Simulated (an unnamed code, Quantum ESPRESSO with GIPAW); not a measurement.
# Solid-state NMR of Y2CN2O2 by GIPAW

What would the 13C NMR spectrum of Y2CN2O2 look like, and which site gives which line?

Main program and level: Quantum ESPRESSO with GIPAW 8.0dev (patched build); DFT, PBEsol, plane-wave PAW (pslibrary 1.0.0 recipes), scalar-relativistic, GIPAW; a patched development version of the program.

### Step 1. The structure

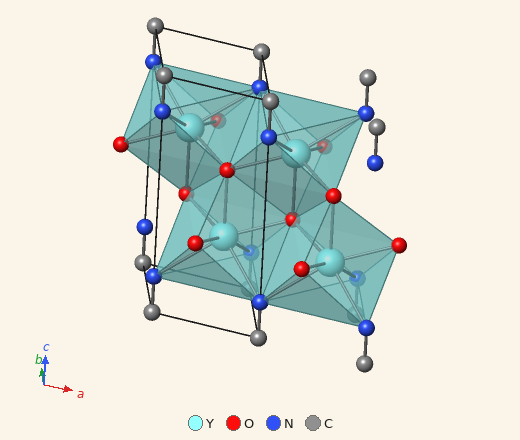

The cell as given, from a free direction (yttrium teal, oxygen red, nitrogen blue, carbon grey). 2×1×1 cells are drawn. Some periodic images of atoms are drawn too.

Coordinates:

```cif
data_structure
_symmetry_space_group_name_H-M 'P 1'
_symmetry_Int_Tables_number 1
_cell_length_a 3.6990
_cell_length_b 3.6990
_cell_length_c 8.1689
_cell_angle_alpha 90.000
_cell_angle_beta 90.000
_cell_angle_gamma 120.000
_cell_volume 96.80
loop_
_atom_site_label
_atom_site_type_symbol
_atom_site_fract_x
_atom_site_fract_y
_atom_site_fract_z
_atom_site_occupancy
Y1 Y 0.66667 0.33333 0.32336 1
Y2 Y 0.33333 0.66667 0.67664 1
O3 O 0.66667 0.33333 0.60295 1
O4 O 0.33333 0.66667 0.39705 1
N5 N 0.00000 0.00000 0.84869 1
N6 N 0.00000 0.00000 0.15131 1
C7 C 0.00000 0.00000 0.00000 1
```

The cell is a computed entry of the Materials Project; it need not be the form that is stable at ambient conditions.

This structure had its atoms relaxed beforehand (DFT, PBEsol, plane-wave PAW (pslibrary 1.0.0 recipes), Quantum ESPRESSO with GIPAW), starting from the database entry, since shieldings follow bond lengths closely.

### Step 2. The SCF step

First the ground state. The response equations take the occupied wavefunctions as exact, so conv_thr is set much tighter than for an energy. No empty states are asked for: the response is solved without them. The mesh has a spacing of 0.33 Å⁻¹ at most. The PAW files were made with ld1.x from the pslibrary 1.0.0 recipes, with GIPAW reconstruction switched on.

Input file scf.in:

```
&control
  calculation = 'scf'
  prefix = 'x'
  outdir = './tmp/'
  pseudo_dir = './'
/
&system
  ibrav = 0
  nat = 7
  ntyp = 4
  ecutwfc = 55
  ecutrho = 340
  nbnd = 24
/
&electrons
  conv_thr = 1.0d-10
  mixing_beta = 0.7
  electron_maxstep = 100
/
ATOMIC_SPECIES
  Y 88.906 Y.pbesol-spn-kjpaw_psl.1.0.0-gipaw.UPF
  O 15.999 O.pbesol-n-kjpaw_psl.1.0.0-gipaw.UPF
  N 14.007 N.pbesol-n-kjpaw_psl.1.0.0-gipaw.UPF
  C 12.011 C.pbesol-n-kjpaw_psl.1.0.0-gipaw.UPF
CELL_PARAMETERS angstrom
  3.69898910 0.00000000 0.00000000
  -1.84949455 3.20341853 0.00000000
  0.00000000 0.00000000 8.16885521
ATOMIC_POSITIONS crystal
  Y 0.66666667 0.33333333 0.32335983
  Y 0.33333333 0.66666667 0.67664017
  O 0.66666667 0.33333333 0.60295466
  O 0.33333333 0.66666667 0.39704534
  N -0.00000000 -0.00000000 0.84868711
  N -0.00000000 -0.00000000 0.15131289
  C -0.00000000 -0.00000000 0.00000000
K_POINTS automatic
  6 6 3 0 0 0
```

Started as:

```console
$ mpirun -np 4 pw.x -nk 4 -in scf.in > scf.out
```

Log:

```text
[...]
as large as its charge; the limit is 4.5
     Functions over the limit replaced by smooth ones with the moment of the charge, as mend_augmentation asks: 2
     This moves results (see INPUT_PW). Waves and levels in the save fit builds from 8.0dev_s219 on
     using ibrav=0 with symmetry is DISCOURAGED, use correct ibrav instead

     bravais-lattice index     =            0
     lattice parameter (alat)  =       6.9901  a.u.
     unit-cell volume          =     653.2126 (a.u.)^3
     number of atoms/cell      =            7
     number of atomic types    =            4
     number of electrons       =        48.00
     number of Kohn-Sham states=           24
     kinetic-energy cutoff     =      55.0000  Ry
     charge density cutoff     =     340.0000  Ry
     scf convergence threshold =      1.0E-10
     mixing beta               =       0.7000
     number of iterations used =            8  plain     mixing
     Exchange-correlation= SLA-PW-PSX-PSC
                           (   1   4  10   8   0   0   0)
[...]
Y                11.00    88.90600     Y ( 1.00)
     O                 6.00    15.99900     O ( 1.00)
     N                 5.00    14.00700     N ( 1.00)
     C                 4.00    12.01100     C ( 1.00)

     12 Sym. Ops., with inversion, found
[...]
number of k points=    17
[...]
Dense  grid:    69337 G-vectors     FFT dimensions: (  45,  45,  96)

     Smooth grid:    36001 G-vectors     FFT dimensions: (  36,  36,  75)

     Check: negative core charge=   -0.000006

     Initial potential from superposition of free atoms

     starting charge      47.9924, renormalised to      48.0000
     Starting wfcs are   46 randomized atomic wfcs

     Self-consistent Calculation

     iteration #  1     ecut=    55.00 Ry     beta= 0.70
     Davidson diagonalization with overlap
     ethr =  1.00E-02,  avg # of iterations =  2.0

     total energy              =    -713.03638195 Ry
     estimated scf accuracy    <       2.11105505 Ry

     iteration #  2     ecut=    55.00 Ry     beta= 0.70
     Davidson diagonalization with overlap
     ethr =  4.40E-03,  avg # of iterations =  6.1

     total energy              =    -713.38455909 Ry
     estimated scf accuracy    <       3.79585374 Ry

     iteration #  3     ecut=    55.00 Ry     beta= 0.70
     Davidson diagonalization with overlap
     ethr =  4.40E-03,  avg # of iterations =  5.6

     total energy              =    -714.01201158 Ry
     estimated scf accuracy    <       0.12272063 Ry

[...]
total energy              =    -714.10653283 Ry
[...]
iteration # 15     ecut=    55.00 Ry     beta= 0.70
     Davidson diagonalization with overlap
     ethr =  7.77E-12,  avg # of iterations =  2.0

     total energy              =    -714.10653283 Ry
     estimated scf accuracy    <          1.5E-09 Ry

     iteration # 16     ecut=    55.00 Ry     beta= 0.70
     Davidson diagonalization with overlap
     ethr =  3.07E-12,  avg # of iterations =  5.4

     End of self-consistent calculation
     [one-electron energies left out]

!    total energy              =    -714.10653283 Ry
     total all-electron energy =    -14128.597092 Ry
     estimated scf accuracy    <          2.6E-11 Ry

     The total energy is the sum of the following terms:
     one-electron contribution =     -92.01645385 Ry
     hartree contribution      =      72.21250373 Ry
     xc contribution           =     -66.49508117 Ry
     ewald contribution        =    -194.12129103 Ry
     one-center paw contrib.   =    -433.68621052 Ry

     convergence has been achieved in  16 iterations
[...]
JOB DONE.
```

It converged in 16 cycles to an estimated accuracy of 3e-11 Ry, on 17 irreducible k-points.

### Step 3. Shieldings

A uniform field breaks periodicity, so gipaw.x applies it as a wave of small q and takes the limit. It solves for the first-order states, builds the induced current and gets the field at each nucleus by Biot–Savart; the PAW spheres add what the smooth waves miss near the nuclei. pawproj makes the reconstruction use the PAW data sets' own projectors.

Input file nmr.in:

```
&inputgipaw
  job = 'nmr'
  prefix = 'x'
  tmp_dir = './tmp/'
  restart_mode = 'from_scratch'
  verbosity = 'low'
  q_gipaw = 0.01
  spline_ps = .true.
  conv_threshold = 1.0d-11
  use_nmr_macroscopic_shape = .false.
  pawproj(1) = .true.
  pawproj(2) = .true.
  pawproj(3) = .true.
  pawproj(4) = .true.
/
```

Started as:

```console
$ mpirun -np 4 gipaw.x -in nmr.in > nmr.out
```

Log:

```text
[banner, memory and clock lines left out]
[a note of our patched build left out]

     Parallelizing q-star over 1 images

     IMPORTANT: XC functional enforced from input :
     Exchange-correlation= PBESOL
                           (   1   4  10   8   0   0   0)
     Any further DFT definition will be discarded
     Please, verify this is what you really want

     In N.pbesol-n-kjpaw_psl.1.0.0-gipaw.UPF the largest augmentation function (projectors 1 and 4, L = 1) is 9.4 times
     as large as its charge; the limit is 4.5
     Functions over the limit replaced by smooth ones with the moment of the charge, as in the saved run: 2

     Check: negative core charge=   -0.000006
[...]
projs nearly linearly dependent: l=0  n1,n2= 1, 2  s=  0.99281050
[...]
WARNING: some symmetry operations do not permute x, y and z, so the susceptibility and the shape term are
     wrong: all shieldings move alike (in wurtzite BN nosym gave 13 and 6 ppm more at 3 and 6 points an axis).
     Run pw.x with nosym, and raise the mesh until the susceptibility stays

     alpha_pv=     80.0761 eV

     spline_ps is .false., expect some extrapolation errors

     q-space interpolation up to    66.00 Rydberg

     GIPAW job: nmr
     NMR macroscopic correction: no
[...]
Computing the magnetic susceptibility     isolve=0    ethr=  0.1000E-10
     Starting from scratch
     k-point #    1 of    17      pool #  1
[...]
End of magnetic susceptibility calculation

     f-sum rule (1st term):
           -50.1062          0.0000          0.0000
            -0.0000        -50.1062          0.0000
             0.0000          0.0000        -50.1255

     f-sum rule (2nd term):
            -0.6628          0.0000          0.0000
            -0.0000         -0.6628         -0.0000
             0.0000          0.0000         -0.6461

     f-sum rule (should be   -50.7664):
           -50.7690          0.0000          0.0000
            -0.0000        -50.7690         -0.0000
             0.0000          0.0000        -50.7716

[... susceptibilities left out ...]
     Contributions to the NMR chemical shifts: -------------------------------

     Macroscopic shape contribution in ppm:                    0.00
             0.0000          0.0000          0.0000
             0.0000          0.0000          0.0000
             0.0000          0.0000          0.0000

     Core contribution in ppm:

     Atom  1  Y   pos: (  0.500000  0.288675  0.714109)  core sigma:        3553.05
     Atom  2  Y   pos: ( -0.000000  0.577350  1.494294)  core sigma:        3553.05
     Atom  3  O   pos: (  0.500000  0.288675  1.331566)  core sigma:         270.50
     Atom  4  O   pos: ( -0.000000  0.577350  0.876836)  core sigma:         270.50
     Atom  5  N   pos: (  0.000000  0.000000  1.874242)  core sigma:         235.22
     Atom  6  N   pos: (  0.000000  0.000000  0.334160)  core sigma:         235.22
     Atom  7  C   pos: (  0.000000  0.000000  0.000000)  core sigma:         199.99

     Bare contribution in ppm:

     Atom  1  Y   pos: (  0.500000  0.288675  0.714109)  bare sigma:          58.34
[...]
Atom  2  Y   pos: ( -0.000000  0.577350  1.494294)  bare sigma:          58.34
[...]
Atom  3  O   pos: (  0.500000  0.288675  1.331566)  bare sigma:         -66.42
[...]
Atom  4  O   pos: ( -0.000000  0.577350  0.876836)  bare sigma:         -66.42
[...]
Atom  5  N   pos: (  0.000000  0.000000  1.874242)  bare sigma:           9.26
[...]
Atom  6  N   pos: (  0.000000  0.000000  0.334160)  bare sigma:           9.26
[...]
Atom  7  C   pos: (  0.000000  0.000000  0.000000)  bare sigma:         -62.78
[...]
Diamagnetic contribution in ppm:

     Atom  1  Y   pos: (  0.500000  0.288675  0.714109)  dia sigma:         -28.19
[...]
Atom  2  Y   pos: ( -0.000000  0.577350  1.494294)  dia sigma:         -28.19
[...]
Atom  3  O   pos: (  0.500000  0.288675  1.331566)  dia sigma:          17.60
[...]
Atom  4  O   pos: ( -0.000000  0.577350  0.876836)  dia sigma:          17.60
[...]
Atom  5  N   pos: (  0.000000  0.000000  1.874242)  dia sigma:           6.60
[...]
Atom  6  N   pos: (  0.000000  0.000000  0.334160)  dia sigma:           6.60
[...]
Atom  7  C   pos: (  0.000000  0.000000  0.000000)  dia sigma:           4.64
[...]
Paramagnetic contribution in ppm:

     Atom  1  Y   pos: (  0.500000  0.288675  0.714109)  para sigma:       -2114.31
[...]
Atom  2  Y   pos: ( -0.000000  0.577350  1.494294)  para sigma:       -2114.31
[...]
Atom  3  O   pos: (  0.500000  0.288675  1.331566)  para sigma:        -217.03
[...]
Atom  4  O   pos: ( -0.000000  0.577350  0.876836)  para sigma:        -217.03
[...]
Atom  5  N   pos: (  0.000000  0.000000  1.874242)  para sigma:         -72.22
[...]
Atom  6  N   pos: (  0.000000  0.000000  0.334160)  para sigma:         -72.22
[...]
Atom  7  C   pos: (  0.000000  0.000000  0.000000)  para sigma:         -85.88
[...]
Paramagnetic US occ-occ contribution in ppm:

     Atom  1  Y   pos: (  0.500000  0.288675  0.714109)  para_oo sigma:          -6.77
[...]
Atom  2  Y   pos: ( -0.000000  0.577350  1.494294)  para_oo sigma:          -6.77
[...]
Atom  3  O   pos: (  0.500000  0.288675  1.331566)  para_oo sigma:           0.60
[...]
Atom  4  O   pos: ( -0.000000  0.577350  0.876836)  para_oo sigma:           0.60
[...]
Atom  5  N   pos: (  0.000000  0.000000  1.874242)  para_oo sigma:          -1.55
[...]
Atom  6  N   pos: (  0.000000  0.000000  0.334160)  para_oo sigma:          -1.55
[...]
Atom  7  C   pos: (  0.000000  0.000000  0.000000)  para_oo sigma:          -1.21
[...]
Paramagnetic US L_R Q_R contribution in ppm:

     Atom  1  Y   pos: (  0.500000  0.288675  0.714109)  para_lq sigma:         940.84
[...]
Atom  2  Y   pos: ( -0.000000  0.577350  1.494294)  para_lq sigma:         940.84
[...]
Atom  3  O   pos: (  0.500000  0.288675  1.331566)  para_lq sigma:        -215.02
[...]
Atom  4  O   pos: ( -0.000000  0.577350  0.876836)  para_lq sigma:        -215.02
[...]
Atom  5  N   pos: (  0.000000  0.000000  1.874242)  para_lq sigma:         -52.06
[...]
Atom  6  N   pos: (  0.000000  0.000000  0.334160)  para_lq sigma:         -52.06
[...]
Atom  7  C   pos: (  0.000000  0.000000  0.000000)  para_lq sigma:         -26.19
[...]
Total NMR chemical shifts in ppm: ---------------------------------------
     (adopting the Simpson convention for anisotropy and asymmetry)-----------

     Atom  1  Y   pos: (  0.500000  0.288675  0.714109)  Total sigma:        2402.96
          2497.3250         -0.0000         -0.0000
            -0.0000       2497.3250          0.0000
            -0.0000          0.0000       2214.2369

     Y       1    anisotropy:   -283.09    eta:    0.0000
[...]
Atom  2  Y   pos: ( -0.000000  0.577350  1.494294)  Total sigma:        2402.96
[... its tensor is left out ...]
     Atom  3  O   pos: (  0.500000  0.288675  1.331566)  Total sigma:        -209.77
          -151.4035          0.0000         -0.0000
             0.0000       -151.4035          0.0000
            -0.0000          0.0000       -326.5051

     O       3    anisotropy:   -175.10    eta:    0.0000
[...]
Atom  4  O   pos: ( -0.000000  0.577350  0.876836)  Total sigma:        -209.77
[... its tensor is left out ...]
     Atom  5  N   pos: (  0.000000  0.000000  1.874242)  Total sigma:         125.25
            70.3744         -0.0000          0.0000
            -0.0000         70.3744          0.0000
             0.0000         -0.0000        235.0117

     N       5    anisotropy:    164.64    eta:    0.0000
[...]
Atom  6  N   pos: (  0.000000  0.000000  0.334160)  Total sigma:         125.25
[... its tensor is left out ...]
     Atom  7  C   pos: (  0.000000  0.000000  0.000000)  Total sigma:          28.56
           -83.1330         -0.0000         -0.0000
            -0.0000        -83.1330          0.0000
             0.0000         -0.0000        251.9460

     C       7    anisotropy:    335.08    eta:    0.0000
[...]
```

The f-sum rule is met to 0.0052 of 50.8 (0.01 %). Converged shieldings require that this miss be small, but a small miss does not prove them. gipaw.x warns that with these symmetry operations the susceptibility and the shape term are unreliable; the other terms are not touched. This build smooths some augmentation functions of the files as it reads them, which, it says, moves results; by how much was not measured here.

From the symmetric part of each tensor, with principal values σ11 ≤ σ22 ≤ σ33: σ_iso is their mean, the span is σ33 − σ11 and the skew 3(σ_iso − σ22)/span. (gipaw.x prints an anisotropy in another convention.)

```csv
site,atom no.,atoms in cell,σ_iso (ppm),span (ppm),skew
Y,1,2,2403.0,283.1,-1.00
O,3,2,-209.8,175.1,-1.00
N,5,2,125.3,164.6,1.00
C,7,1,28.6,335.1,1.00
```

The macroscopic shape term is switched off. For a spherical sample the valence susceptibility of this run would add about 7 ppm to every site, a rough estimate, since the susceptibility converges slowly and lacks part of the PAW terms, above all in hexagonal and trigonal cells. Differences within the crystal don't depend on it, but shieldings of different compounds can't be compared to better than a few ppm without it.

An axis of order three or more runs through Y, O, N and C, so two principal values coincide and the skew is ±1. In this run the largest span is that of C (site symmetry -3m), with principal values -83.1, -83.1 and 251.9 ppm. On N the most shielded direction lies along its short bond to C: a field along the bond can't mix the bonding orbital with those across it, so the paramagnetic term is smallest there.

How the isotropic values are made up (ppm). The core part is that of the free atom's core; bare is the current of the smooth valence states; the last two are what the PAW spheres add to the diamagnetic and the paramagnetic current:

```csv
site,core,bare,"reconstruction, dia","reconstruction, para"
Y,3553.1,58.3,-28.2,-1180.2
O,270.5,-66.4,17.6,-431.4
N,235.2,9.3,6.6,-125.8
C,200.0,-62.8,4.6,-113.3
```

### Step 4. Quadrupolar couplings

17O and 14N have a quadrupole moment, which couples to the field gradient and broadens the lines. The gradient is a property of the ground-state density and needs no response; it is taken from a second code that counts the whole PAW charge. C_Q = eQV_zz/h, with Q = -0.02558 barn for 17O, 0.02044 barn for 14N.

This step: DFT, PBEsol, plane-wave PAW, default files (PAW set soft_2), scalar-relativistic, field gradients (unnamed code), on the same atoms.

Input file input.yaml:

```yaml
crystal:
  lattice:
    - [3.6989890966, 0.0, 0.0]
    - [-1.8494945483, 3.203418526, 0.0]
    - [0.0, 0.0, 8.16885521]
  atoms:
    - { symbol: "Y", position: [0.66666667, 0.33333333, 0.3233598296] }
    - { symbol: "Y", position: [0.33333333, 0.66666667, 0.6766401704] }
    - { symbol: O, position: [0.66666667, 0.33333333, 0.6029546633] }
    - { symbol: O, position: [0.33333333, 0.66666667, 0.3970453367] }
    - { symbol: "N", position: [0.0, 0.0, 0.8486871092] }
    - { symbol: "N", position: [0.0, 0.0, 0.1513128908] }
    - { symbol: C, position: [0.0, 0.0, 0.0] }
kpoints:
  mp_grid: { grid: [6, 6, 3] }
scf:
  occupations: { method: fixed }
hamiltonian:
  xc: pbesol
  pseudopotentials: { kind: paw, frozen_core: stored }
output:
  forces: false
  stress: false
  efg: { quadrupole_moments_barn: { O: -0.02558, "N": 0.02044 } }
  write_density: true
  write_potential: true
  elf: true
  volumetric_format: npy
```

Started as:

```console
$ dft run input.yaml --threads 4 --pin off --max-ram 8192MiB --backend cpu --events-out ev --progress --plain --runs-dir out
```

Log:

```text
[... set-up, SCF cycles and energies left out ...]
--- PAW observables at the nuclei: V_zz in 10²¹ V/m², potentials from the cell's mean, atoms counted from 1 ---
  atom   1  Y  V_zz =    +5.572818   η = 0.0000   by run symmetry: allowed
  atom   2  Y  V_zz =    +5.572818   η = 0.0000   by run symmetry: allowed
  atom   3  O  V_zz =    -0.617451   η = 0.0000   by run symmetry: allowed   C_q = +0.3819 MHz
  atom   4  O  V_zz =    -0.617451   η = 0.0000   by run symmetry: allowed   C_q = +0.3819 MHz
  atom   5  N  V_zz =    +1.601624   η = 0.0000   by run symmetry: allowed   C_q = +0.7916 MHz
  atom   6  N  V_zz =    +1.601624   η = 0.0000   by run symmetry: allowed   C_q = +0.7916 MHz
  atom   7  C  V_zz =    -3.560031   η = 0.0000   by run symmetry: allowed
--- Band table (eV; the first three rows and the last of 17) ---
  k-point 0: bands = ["-32.7745", "-32.7230", "-13.5992", "-12.7823", "-12.7218", "-12.7218", "-12.6495", "-12.6495", "-10.1171", "-8.8144", "-8.5215", "-7.9894", "1.6749", "2.6649", "3.3414", "3.3414", "4.0892", "4.0892", "4.4156", "5.0378", "5.0378", "6.5258", "7.2495", "7.2495", "11.1653", "12.4019", "12.7596", "12.7596", "13.1594", "13.1594", "13.2003"]
  k-point 1: bands = ["-32.7744", "-32.7230", "-13.5876", "-12.8074", "-12.7219", "-12.7219", "-12.6494", "-12.6494", "-10.0300", "-8.8284", "-8.7250", "-7.8402", "1.6349", "2.6675", "3.2514", "3.2514", "4.3743", "4.3743", "4.5059", "4.8357", "4.8357", "6.4250", "7.2316", "7.2316", "11.3085", "12.4872", "12.7519", "12.7519", "13.3812", "13.3812", "13.4832"]
  k-point 2: bands = ["-32.7601", "-32.7146", "-13.6013", "-13.0399", "-12.8399", "-12.7585", "-12.7441", "-12.6751", "-10.0105", "-8.5391", "-8.3749", "-8.0059", "1.6225", "2.4747", "3.1111", "3.3329", "4.2431", "4.2839", "4.6345", "5.2115", "5.2758", "5.9854", "7.0899", "7.2155", "11.6254", "12.2341", "12.5135", "12.6646", "13.4027", "13.5939", "13.7260"]
  k-point 16: bands = ["-32.6972", "-32.6972", "-13.7308", "-13.7308", "-13.1198", "-12.9955", "-12.8070", "-12.8070", "-9.8526", "-7.9573", "-7.8546", "-7.8546", "1.8712", "2.5734", "2.5734", "2.9680", "4.3166", "4.6581", "4.6581", "5.5148", "5.5148", "6.4250", "6.5740", "6.5740", "11.3945", "12.8173", "12.8173", "12.8307", "14.2129", "14.2129", "14.8336"]

[the lines on potentials at the nuclei are left out]
```

Run time: 1.8 s. Hardware: 4 threads; peak memory 0.41 GiB.

Among nuclei of half-integer spin the second-order effect is largest for 17O on O (spin 5/2, C_Q 0.38 MHz): at 9.4 T it moves the centre of gravity of the MAS line by -0.30 ppm from δ_iso, and by a quarter of that at twice the field, by δ_Q = −(3/40)(C_Q/ν0)²(1 + η²/3)[I(I+1) − 3/4]/[I²(2I−1)²] × 10⁶ ppm with ν0 = 54.3 MHz.

(Continued in part 2 of 2.)

[Banner, clock, file and message-heading lines were taken out of the pw.x and gipaw.x logs.]

[Logs are printed without paths, hosts, clocks, repeated set-up lines and the standing remarks that a program may print on its own settings, such as how far it seeks lower states.]

[Hosts, paths, dates, database ids (printed as entryN), source tags and the programs' standing remarks are cut or masked in the printed files.]

[Where no reference line passes its bar on scatter, no shift is given, so a measured shift of this compound may stand uncompared.]
